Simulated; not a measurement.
# LiMgH (singlet): correlated methods under varied settings

Aim: run LiMgH (singlet) at one geometry under a spread of methods and options, and see what each costs and gives.

Method: the settings change from run to run; program: unnamed code, Gaussian basis.

29 further runs of the same task are left out: 12 for a known fault of the program, 8 that didn't finish, 9 set aside as unsound or not needed. Runs told in other sessions of the task aren't counted.

## Step 1: The geometry

The geometry is a PBE0/def2-TZVP stationary point (not a proven minimum).

3 atoms, charge 0, spin multiplicity 1.

Atoms are counted from 1 here; the program's logs count them from 0.

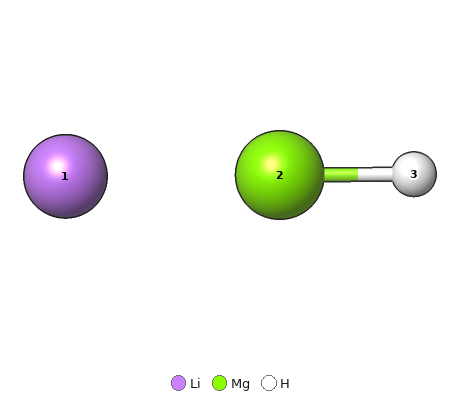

The structure; lithium purple, magnesium green, hydrogen white; atoms are numbered from 1 in the order of the file.

Geometry (Å):

```xyz
3
HLiMg
Li    0.00000    0.00000    2.44203
Mg    0.00000    0.00000   -0.34787
H     0.00000    0.00000   -2.09417
```

## Step 2: CCSD on RHF/6-31G

The input, in.yaml:

```yaml
crystal:
  periodic: [false, false, false]
  atoms:
    - {symbol: Li, position_ang: [0.000000, 0.000000, 2.442033]}
    - {symbol: Mg, position_ang: [0.000000, 0.000000, -0.347867]}
    - {symbol: H, position_ang: [0.000000, 0.000000, -2.094167]}
basis:
  gaussian: {orbitals: 6-31G, fitting: {mean_field: def2-universal-jkfit}, point_charges: [{charge: 1.00, position_ang: [3.910, -0.363, -0.315]}]}
magnetization: {spin_polarized: false}
correlation: {method: ccsd, electrons: valence, diis_vectors: 1}
scf: {omitted_lower_state_checks: [cluster_reference]}
```

Run with:

```console
dft run in.yaml --threads 1 --pin off --events-out ev --progress --plain --max-ram 2393MiB
```

The log of the run, shortened:

```text
Functional definition: HF
  name "HF"
  cite "Fock, Z. Phys. 61, 126 (1930) doi:10.1007/BF01340294"
  parent pbe
[...]
181 factors; integrals over basis functions are off by at most 1.2e-1 eV
[...]
mean field -5649.15012925 eV, -207.6024381186 hartree, gradient 1.3e-6 eV, S^2 0.000000; 0 other end points of the search recorded, 0 dependent functions left out
1 core orbitals not correlated: weight in the atoms' cores, before any rotation towards them, 1.000 or more for the frozen orbitals, at most 0.000 for the correlated occupied ones
reference -5649.15012925 eV, -207.6024381186 hartree; 7, 7 occupied and 16, 16 virtual orbitals, 181 factors
second order -0.80600126 eV of doubles, -0.00000000 eV of singles
cycle   1  -1.03083767 eV  change   -2.2e-1 eV  update   6.4e-2
[...]
cycle  17  -1.20171151 eV  change   -4.5e-6 eV  update   8.8e-6
Total energy: -5650.35184077 eV, -207.6466002021 hartree
Checks for a lower state left out: cluster_reference
```

Run time: 0.15 s. Hardware: 1 thread of AMD EPYC 7B13, shared host.

From the report: correlation -1.2017 eV; T1 0.011; largest double amplitude 0.10.

## Step 3: NEVPT4(SD)(4,7)/def2-SVP

The input, in.yaml:

```yaml
crystal:
  periodic: [false, false, false]
  atoms:
    - {symbol: Li, position_ang: [0.000000, 0.000000, 2.442033]}
    - {symbol: Mg, position_ang: [0.000000, 0.000000, -0.347867]}
    - {symbol: H, position_ang: [0.000000, 0.000000, -2.094167]}
basis:
  gaussian: {orbitals: def2-SVP}
correlation: {method: fic_nevpt4_sd, electrons: outside_noble_gas, active_space: {window: {electrons: 4, orbitals: 7}, states: [{multiplicity: 1, weights: [0.5, 1, 0.5, 0.5]}], root: 0}}
accuracy: high
```

Launched as before.

The log of the run, shortened:

```text
Functional definition: HF
  name "HF"
  cite "Fock, Z. Phys. 61, 126 (1930) doi:10.1007/BF01340294"
  parent pbe
[...]
617 factors; integrals over basis functions are off by at most 3.8e-9 eV
[...]
mean field -5647.09983912 eV, -207.5270913458 hartree, gradient 1.5e-8 eV, S^2 0.000000; 0 other end points of the search recorded, 0 dependent functions left out
reference -5647.09983912 eV, -207.5270913458 hartree; 8, 8 occupied and 24, 24 virtual orbitals, 617 factors
state -5647.85285905 eV, -207.5547643178 hartree
state -5645.57935859 eV, -207.4712147172 hartree
state -5644.82458493 eV, -207.4434772965 hartree
state -5644.82458493 eV, -207.4434772965 hartree
state -5647.85285905 eV, -207.5547643178 hartree; corrected -5648.71623926 eV, -207.5864929555 hartree
state -5645.57935859 eV, -207.4712147172 hartree; corrected -5646.24920935 eV, -207.4958312783 hartree
state -5644.82458493 eV, -207.4434772965 hartree; corrected -5645.58387147 eV, -207.4713805622 hartree
state -5644.82458493 eV, -207.4434772965 hartree; corrected -5645.58387147 eV, -207.4713805622 hartree
Total energy: -5648.71623926 eV, -207.5864929555 hartree
```

Wall time 2 s (1 thread of AMD EPYC 7B13, shared host).

From the report: 151 determinants; active occupations (of the averaged states) 1.92, 1.21, 0.39, 0.21, 0.21, 0.05, 0.01.

## Step 4: CCSD on RHF/6-31G

The input, in.yaml:

```yaml
crystal:
  periodic: [false, false, false]
  atoms:
    - {symbol: Li, position_ang: [0.000000, 0.000000, 2.442033]}
    - {symbol: Mg, position_ang: [0.000000, 0.000000, -0.347867]}
    - {symbol: H, position_ang: [0.000000, 0.000000, -2.094167]}
basis:
  gaussian: {orbitals: 6-31G}
magnetization: {spin_polarized: false}
correlation: {method: ccsd, electrons: valence}
output: {forces: true}
```

The command is unchanged.

The log of the run, shortened:

```text
Functional definition: HF
  name "HF"
  cite "Fock, Z. Phys. 61, 126 (1930) doi:10.1007/BF01340294"
  parent pbe
[...]
290 factors; integrals over basis functions are off by at most 9.7e-5 eV
[...]
mean field -5648.72341858 eV, -207.5867567905 hartree, gradient 3.1e-6 eV, S^2 0.000000; 0 other end points of the search recorded, 0 dependent functions left out
1 core orbitals not correlated: weight in the atoms' cores, before any rotation towards them, 1.000 or more for the frozen orbitals, at most 0.000 for the correlated occupied ones
reference -5648.72341858 eV, -207.5867567905 hartree; 7, 7 occupied and 16, 16 virtual orbitals, 290 factors
second order -0.82035472 eV of doubles, -0.00000000 eV of singles
cycle   1  -1.04500982 eV  change   -2.2e-1 eV  update   6.5e-2
[...]
cycle  12  -1.22095792 eV  change    3.1e-6 eV  update   3.6e-6
[...]
Total energy: -5649.94437649 eV, -207.6316261663 hartree
Atom 0 at     0.000000     0.000000     2.442033 Å, force     0.000000    -0.000000     0.091963 eV/Å
Atom 1 at     0.000000     0.000000    -0.347867 Å, force    -0.000000    -0.000000     0.267167 eV/Å
Atom 2 at     0.000000     0.000000    -2.094167 Å, force     0.000000     0.000000    -0.359129 eV/Å
Dipole moment:     0.000000    -0.000000     1.054152 e Å
```

Run time: 0.36 s. Hardware: 1 thread of AMD EPYC 7B13, shared host.

From the report: correlation -1.2210 eV; T1 0.015; largest double amplitude 0.09.

## Step 5: HF/6-31++G**

in.yaml: that of step 4 with these lines changed.

```diff
@@ -7,5 +7,6 @@
 basis:
-  gaussian: {orbitals: 6-31G}
+  gaussian: {orbitals: "6-31++G**"}
 magnetization: {spin_polarized: false}
-correlation: {method: ccsd, electrons: valence}
-output: {forces: true}
+hamiltonian: {xc: hf}
+scf: {lower_state_search: full}
+output: {orbitals: {seedname: orbitals}}
```

The command is unchanged.

The log of the run:

```text
Functional definition: HF
  name "HF"
  cite "Fock, Z. Phys. 61, 126 (1930) doi:10.1007/BF01340294"
  parent pbe
  exchange = exact_x
  correlation = 0
492 factors; their error is unknown
mean field evaluation 1: about -5648.0640 eV, gradient 7.4e0 eV
mean field evaluation 2: about -5648.5538 eV, gradient 2.0e0 eV
mean field evaluation 4: about -5648.6088 eV, gradient 4.7e-2 eV
mean field evaluation 8: about -5648.3324 eV, gradient 7.4e0 eV
mean field -5648.87746403 eV, -207.5924178564 hartree, gradient 1.9e-5 eV, S^2 0.000000; 0 other end points of the search recorded, 0 dependent functions left out
reference -5648.87746403 eV, -207.5924178564 hartree; 8, 8 occupied and 40, 40 virtual orbitals, 492 factors
Total energy: -5648.87746403 eV, -207.5924178564 hartree
```

Run time: 0.15 s. Hardware: 1 thread of AMD EPYC 7B13, shared host.

## Step 6: NEVPT2(8,5)/def2-SVP

The input, in.yaml:

```yaml
crystal:
  periodic: [false, false, false]
  atoms:
    - {symbol: Li, position_ang: [0.000000, 0.000000, 2.442033]}
    - {symbol: Mg, position_ang: [0.000000, 0.000000, -0.347867]}
    - {symbol: H, position_ang: [0.000000, 0.000000, -2.094167]}
basis:
  gaussian: {orbitals: def2-SVP}
correlation: {method: sc_nevpt2, electrons: all, active_space: {window: {electrons: 8, orbitals: 5}}}
scf: {lower_state_search: off}
```

Same command.

The log of the run, shortened:

```text
Functional definition: HF
  name "HF"
  cite "Fock, Z. Phys. 61, 126 (1930) doi:10.1007/BF01340294"
  parent pbe
[...]
324 factors; integrals over basis functions are off by at most 6.3e-4 eV
[...]
mean field -5647.09974955 eV, -207.5270880544 hartree, gradient 7.3e-7 eV, S^2 0.000000; 0 other end points of the search recorded, 0 dependent functions left out
reference -5647.09974955 eV, -207.5270880544 hartree; 8, 8 occupied and 24, 24 virtual orbitals, 324 factors
state -5647.40072399 eV, -207.5381486609 hartree
state -5647.40072399 eV, -207.5381486609 hartree; corrected -5648.31507198 eV, -207.5717503299 hartree
WARN: 3 active orbitals are nearly empty or full. The corrections depend on them more than the energy does, and are more stable in an active space without them
Total energy: -5648.31507198 eV, -207.5717503299 hartree
Checks for a lower state left out: stability, starts, cluster_reference, orbital_swaps, neighbouring_geometries, increment
```

It took 0.33 s on 1 thread of AMD EPYC 7B13, shared host.

From the report: 13 determinants; active occupations 2.00, 2.00, 2.00, 1.92, 0.08. The report marks this result as in doubt.

## Step 7: FCI/STO-3G

The input, in.yaml:

```yaml
crystal:
  periodic: [false, false, false]
  atoms:
    - {symbol: Li, position_ang: [0.000000, 0.000000, 2.442033]}
    - {symbol: Mg, position_ang: [0.000000, 0.000000, -0.347867]}
    - {symbol: H, position_ang: [0.000000, 0.000000, -2.094167]}
basis:
  gaussian: {orbitals: STO-3G}
correlation: {method: fci, electrons: outside_noble_gas}
accuracy: high
scf: {lower_state_search: full}
output: {forces: true}
```

Same command.

The log of the run, shortened:

```text
Functional definition: HF
  name "HF"
  cite "Fock, Z. Phys. 61, 126 (1930) doi:10.1007/BF01340294"
  parent pbe
[...]
239 factors; integrals over basis functions are off by at most 8.5e-9 eV
[...]
mean field -5578.84442153 eV, -205.0187510146 hartree, gradient 2.7e-8 eV, S^2 0.000000; 1 other end points of the search recorded, 0 dependent functions left out
6 core orbitals not correlated: weight in the atoms' cores, before any rotation towards them, 0.999 or more for the frozen orbitals, at most 0.001 for the correlated occupied ones
reference -5578.84442153 eV, -205.0187510146 hartree; 2, 2 occupied and 7, 7 virtual orbitals, 239 factors
state -5580.01469652 eV, -205.0617578274 hartree
[...]
Total energy: -5580.01469652 eV, -205.0617578274 hartree
Atom 0 at     0.000000     0.000000     2.442033 Å, force    -0.000000     0.000000    -1.252482 eV/Å
Atom 1 at     0.000000     0.000000    -0.347867 Å, force     0.000000     0.000000    -1.437667 eV/Å
Atom 2 at     0.000000     0.000000    -2.094167 Å, force    -0.000000    -0.000000     2.690149 eV/Å
Dipole moment:     0.000000     0.000000    -0.175866 e Å
```

It took 0.18 s on 1 thread of AMD EPYC 7B13, shared host.

From the report: 360 determinants, symmetry A1.

## Step 8: CISDT/6-31G*

The input, in.yaml:

```yaml
crystal:
  periodic: [false, false, false]
  atoms:
    - {symbol: Li, position_ang: [0.000000, 0.000000, 2.442033]}
    - {symbol: Mg, position_ang: [0.000000, 0.000000, -0.347867]}
    - {symbol: H, position_ang: [0.000000, 0.000000, -2.094167]}
basis:
  gaussian: {orbitals: "6-31G*"}
correlation: {active_space: {ras: {orbitals: [2, 0, 28], electrons: 4, max_holes: 3, max_particles: 3}, fixed_orbitals: true}}
scf: {lower_state_search: off}
```

Launched as before.

The log of the run:

```text
Functional definition: HF
  name "HF"
  cite "Fock, Z. Phys. 61, 126 (1930) doi:10.1007/BF01340294"
  parent pbe
  exchange = exact_x
  correlation = 0
these checks for a lower state are left out or cut short: stability, starts, cluster_reference, orbital_swaps, neighbouring_geometries, increment
310 factors; integrals over basis functions are off by at most 7.2e-4 eV
mean field evaluation 1: about -5648.2718 eV, gradient 7.1e0 eV
mean field evaluation 2: about -5648.3018 eV, gradient 7.2e0 eV
mean field evaluation 4: about -5648.8385 eV, gradient 4.5e-1 eV
mean field evaluation 8: about -5648.8412 eV, gradient 6.9e-4 eV
mean field -5648.84117134 eV, -207.5910841247 hartree, gradient 1.0e-6 eV, S^2 0.000000; 0 other end points of the search recorded, 0 dependent functions left out
reference -5648.84117134 eV, -207.5910841247 hartree; 8, 8 occupied and 28, 28 virtual orbitals, 310 factors
state -5650.32674254 eV, -207.6456778594 hartree
Total energy: -5650.32674254 eV, -207.6456778594 hartree
Checks for a lower state left out: stability, starts, cluster_reference, orbital_swaps, neighbouring_geometries, increment
```

Wall time 0.57 s (1 thread of AMD EPYC 7B13, shared host).

From the report: 13,341 determinants.

## Step 9: HF/def2-SVPD

The input, in.yaml:

```yaml
crystal:
  periodic: [false, false, false]
  atoms:
    - {symbol: Li, position_ang: [0.000000, 0.000000, 2.442033]}
    - {symbol: Mg, position_ang: [0.000000, 0.000000, -0.347867]}
    - {symbol: H, position_ang: [0.000000, 0.000000, -2.094167]}
basis:
  gaussian: {orbitals: def2-SVPD, point_charges: [{charge: -0.50, position_ang: [4.169, 0.652, 0.597]}]}
magnetization: {spin_polarized: false}
hamiltonian: {xc: hf}
output: {orbitals: {seedname: orbitals}}
```

Same command.

The log of the run:

```text
Functional definition: HF
  name "HF"
  cite "Fock, Z. Phys. 61, 126 (1930) doi:10.1007/BF01340294"
  parent pbe
  exchange = exact_x
  correlation = 0
484 factors; their error is unknown
mean field evaluation 1: about -5646.3680 eV, gradient 7.2e0 eV
mean field evaluation 2: about -5646.8586 eV, gradient 2.0e0 eV
mean field evaluation 4: about -5646.9133 eV, gradient 5.0e-2 eV
mean field evaluation 8: about -5646.6325 eV, gradient 7.2e0 eV
mean field -5647.17765110 eV, -207.5299508834 hartree, gradient 5.2e-6 eV, S^2 0.000000; 0 other end points of the search recorded, 0 dependent functions left out
reference -5647.17765110 eV, -207.5299508834 hartree; 8, 8 occupied and 33, 33 virtual orbitals, 484 factors
Total energy: -5647.17765110 eV, -207.5299508834 hartree
```

Run time: 0.12 s. Hardware: 1 thread of AMD EPYC 7B13, shared host.

## Step 10: BCCD(T) on RHF/cc-pVTZ

The input, in.yaml:

```yaml
crystal:
  periodic: [false, false, false]
  atoms:
    - {symbol: Li, position_ang: [0.000000, 0.000000, 2.442033]}
    - {symbol: Mg, position_ang: [0.000000, 0.000000, -0.347867]}
    - {symbol: H, position_ang: [0.000000, 0.000000, -2.094167]}
basis:
  gaussian: {orbitals: cc-pVTZ}
magnetization: {spin_polarized: false}
correlation: {method: bccd_t, electrons: outside_noble_gas}
accuracy: high
output: {forces: true}
```

Launched as before.

The log of the run, shortened:

```text
Functional definition: HF
  name "HF"
  cite "Fock, Z. Phys. 61, 126 (1930) doi:10.1007/BF01340294"
  parent pbe
[...]
1066 factors; integrals over basis functions are off by at most 3.7e-9 eV
[...]
mean field -5649.44940793 eV, -207.6134364072 hartree, gradient 6.4e-8 eV, S^2 0.000000; 0 other end points of the search recorded, 0 dependent functions left out; unrestricted orbitals would lower it
6 core orbitals not correlated: weight in the atoms' cores, before any rotation towards them, 1.000 or more for the frozen orbitals, at most 0.000 for the correlated occupied ones
reference -5649.44940793 eV, -207.6134364072 hartree; 2, 2 occupied and 70, 70 virtual orbitals, 1066 factors
second order -1.45723560 eV of doubles, -0.00000000 eV of singles
cycle   1  -1.75770771 eV  change   -3.0e-1 eV  update   6.7e-2
[...]
cycle  28  -1.95099815 eV  change  -5.9e-12 eV  update  3.2e-10
perturbative correction -0.02611357 eV, -0.0009596559 hartree
[...]
Total energy: -5651.42651965 eV, -207.6860939226 hartree
Atom 0 at     0.000000     0.000000     2.442033 Å, force     0.000000    -0.000000    -0.022913 eV/Å
Atom 1 at     0.000000     0.000000    -0.347867 Å, force    -0.000000     0.000000     0.035976 eV/Å
Atom 2 at     0.000000     0.000000    -2.094167 Å, force     0.000000    -0.000000    -0.013063 eV/Å
Dipole moment:    -0.000000    -0.000000     1.257541 e Å
```

It took 10 s on 1 thread of AMD EPYC 7B13, shared host; peak memory 0.52 GiB.

From the report: correlation -1.9771 eV; largest double amplitude 0.06.

## Step 11: The runs in one table

Where basis and cores are those of an earlier FCI/cc-pVTZ run (-5651.4351 eV), and the records show the same count of frozen orbitals and kind of state, the miss against it is given; a blank cell means that this couldn't be shown. † marks a result that the program doubts.

| level | correlated | functions | energy (eV) | from FCI (meV) | time |
| --- | --- | --- | --- | --- | --- |
| CCSD on RHF/6-31G (beside a point charge) | valence | 24 | -5650.3518 |  | 0.15 s |
| NEVPT4(SD)(4,7)/def2-SVP (lowest root of an average) | outside noble gas | 32 | -5648.7162 |  | 2 s |
| CCSD on RHF/6-31G | valence | 24 | -5649.9444 |  | 0.36 s |
| HF/6-31++G** |  | 48 | -5648.8775 |  | 0.15 s |
| NEVPT2(8,5)/def2-SVP † | all | 32 | -5648.3151 |  | 0.33 s |
| FCI/STO-3G | outside noble gas | 15 | -5580.0147 |  | 0.18 s |
| CISDT/6-31G* | outside noble gas | 36 | -5650.3267 |  | 0.57 s |
| HF/def2-SVPD (beside a point charge) |  | 41 | -5647.1777 |  | 0.12 s |
| BCCD(T) on RHF/cc-pVTZ | outside noble gas | 78 | -5651.4265 | 8.6 | 10 s |

## Step 12: Summary of results

| quantity | value |
| --- | --- |
| runs | 9 |
| quickest | HF/def2-SVPD (beside a point charge), 0.12 s |
| slowest | BCCD(T) on RHF/cc-pVTZ, 10 s |

In words: Total energies in different bases, with other cores or another treatment of relativity can't be set against each other. BCCD(T) on RHF/cc-pVTZ took 83 times as long as HF/def2-SVPD (beside a point charge); the jobs differ in more than the method.
